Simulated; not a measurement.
# C6H16Sn2: single-point calculation

C6H16Sn2 (cyclo-(Me2SnCH2)2), computed with RKS PBE0-D4/def2-TZVP.

The geometry comes from this level: PBE-D4/def2-SVP.

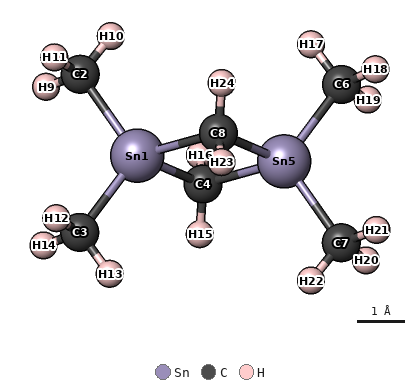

Figure 1. The structure (ball-and-stick view, seen at a tilt; atoms are numbered from 1 in the order of the input). Sticks mark near contacts. Bond lengths as drawn: C–H 1.11 Å and C–Sn 2.18 to 2.21 Å.

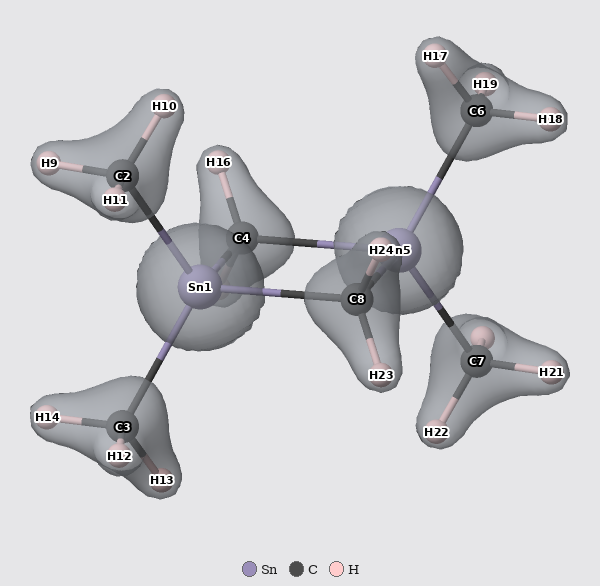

Figure 2. Isosurface of the electron density at 1 e/Å³ (grey), seen at a tilt. At this value the surface falls into eight separate pieces. It is pinched off along the C–Sn (2.18 Å) contacts. On the grid the lowest density along these lines, outside the cores, is 0.67 e/Å³ (C–Sn, 2.18 Å) and 1.8 e/Å³ (C–H, 1.11 Å).

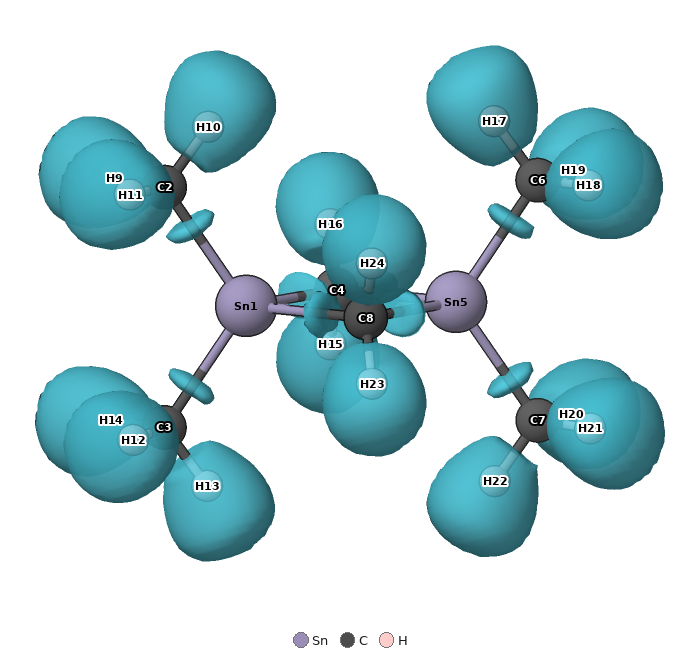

Figure 3. Isosurface of the electron localisation function at 0.85 (cyan), seen at a tilt. Only the valence region is drawn (cores and ρ < 0.01 e/Å³ removed). The ELF exceeds this value in 16 regions around hydrogen nuclei and eight lobes of the valence shell of C pointing towards Sn. Along the contacts the grid gives the following. C–Sn (2.18 Å): the ELF peaks at about 0.90 in the valence shell of C, 0.7 Å from its nucleus, and drops to about 0.20 between the two atoms.

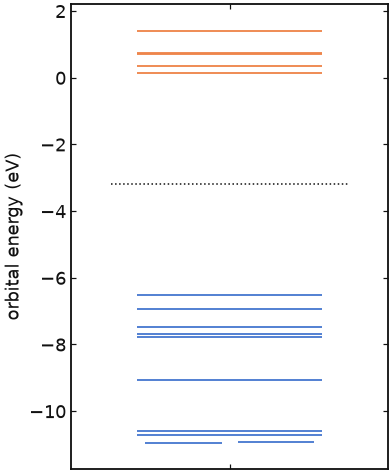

Figure 4. Orbital energies near the frontier; the dotted line parts filled from empty levels, and levels within 0.02 eV of each other stand side by side. Highest filled −6.52 eV, lowest empty 0.15 eV, 6.67 eV apart.

The input and output of the run follow.

**The input**
```yaml
crystal:
  periodic: [false, false, false]
  atoms:
    - {symbol: Sn, position_ang: [1.267490, 0.361651, -0.860871]}
    - {symbol: C, position_ang: [1.736931, 2.369930, -1.564651]}
    - {symbol: C, position_ang: [2.771837, -1.079673, -1.500032]}
    - {symbol: C, position_ang: [0.803367, 0.266101, 1.293754]}
    - {symbol: Sn, position_ang: [-1.266584, -0.362508, 0.861467]}
    - {symbol: C, position_ang: [-2.771979, 1.080612, 1.493947]}
    - {symbol: C, position_ang: [-1.737809, -2.368615, 1.570283]}
    - {symbol: C, position_ang: [-0.801830, -0.268827, -1.292984]}
    - {symbol: H, position_ang: [2.711540, 2.700339, -1.154507]}
    - {symbol: H, position_ang: [0.950556, 3.075315, -1.231926]}
    - {symbol: H, position_ang: [1.788141, 2.386101, -2.671120]}
    - {symbol: H, position_ang: [2.787312, -1.150369, -2.605463]}
    - {symbol: H, position_ang: [2.535238, -2.077022, -1.080554]}
    - {symbol: H, position_ang: [3.774552, -0.770221, -1.145217]}
    - {symbol: H, position_ang: [1.396886, -0.486208, 1.851579]}
    - {symbol: H, position_ang: [0.880521, 1.240902, 1.816445]}
    - {symbol: H, position_ang: [-2.495493, 2.090736, 1.133559]}
    - {symbol: H, position_ang: [-3.761004, 0.809059, 1.075240]}
    - {symbol: H, position_ang: [-2.842597, 1.101237, 2.599267]}
    - {symbol: H, position_ang: [-1.758717, -2.387586, 2.677721]}
    - {symbol: H, position_ang: [-2.726592, -2.687956, 1.186237]}
    - {symbol: H, position_ang: [-0.967982, -3.080818, 1.214205]}
    - {symbol: H, position_ang: [-0.877699, -1.244326, -1.814565]}
    - {symbol: H, position_ang: [-1.396075, 0.482146, -1.851826]}
basis:
  gaussian: {orbitals: def2-TZVP, initial_orbitals: start.molden}
hamiltonian: {xc: pbe0, dispersion: d4}
scf: {omitted_lower_state_checks: [starts]}
output: {orbitals: {seedname: orbitals}}
```

Command:
```bash
dft run in.yaml --threads 2 --pin off --events-out ev --progress --plain --max-ram 32768MiB --backend cuda --devices 0, --max-vram 18GiB
```

**Log**
```
Functional definition: PBE0
  name "PBE0"
  cite "Adamo & Barone, J. Chem. Phys. 110, 6158 (1999) doi:10.1063/1.478522"
  cite "Perdew, Burke & Ernzerhof, Phys. Rev. Lett. 77, 3865 (1996) doi:10.1103/PhysRevLett.77.3865"
  parent pbe
  parameter a = 0.25
  parameter kappa = 0.804
  parameter beta = 0.06672455060314922
  exchange = (1 - a)*pbe_x(kappa = kappa, mu = beta*pi^2/3) + a*exact_x
  correlation = pbe_c(beta = beta)
these checks for a lower state are left out or cut short: starts
2706 factors; their error is unknown
mean field evaluation 1: about -18136.6962 eV, gradient 1.1e2 eV
mean field evaluation 2: about -18140.3757 eV, gradient 3.9e0 eV
mean field evaluation 4: about -18140.5419 eV, gradient 5.5e-1 eV
mean field evaluation 8: about -18140.5424 eV, gradient 9.8e-6 eV
mean field -18140.54238354 eV, -666.6526364938 hartree, gradient 9.8e-6 eV, S^2 0.000000; 0 other end points of the search recorded, 0 dependent functions left out
reference -18140.54243334 eV, -666.6526383241 hartree; 48, 48 occupied and 334, 334 virtual orbitals, 2706 factors
Total energy: -18141.09386725 eV, -666.6729031464 hartree
Checks for a lower state left out: starts
```

**Results in brief**

- outcome: converged
- total energy: −18141.0939 eV
- mean-field energy: −18140.5424 eV
- dispersion energy: −0.5514 eV
- SCF solution under orbital rotations: stable
- HOMO: −6.52 eV
- LUMO: 0.15 eV
- hardware: 2 CPU threads and a GPU, shared host
- wall time: 12 s (CPU time 5.7 s; the host was busy)
- peak memory: 0.92 GiB

Hardware: one NVIDIA H100 GPU, with 2 threads of AMD EPYC 7R13. The machine and GPU were shared with other jobs. The program was a development build.
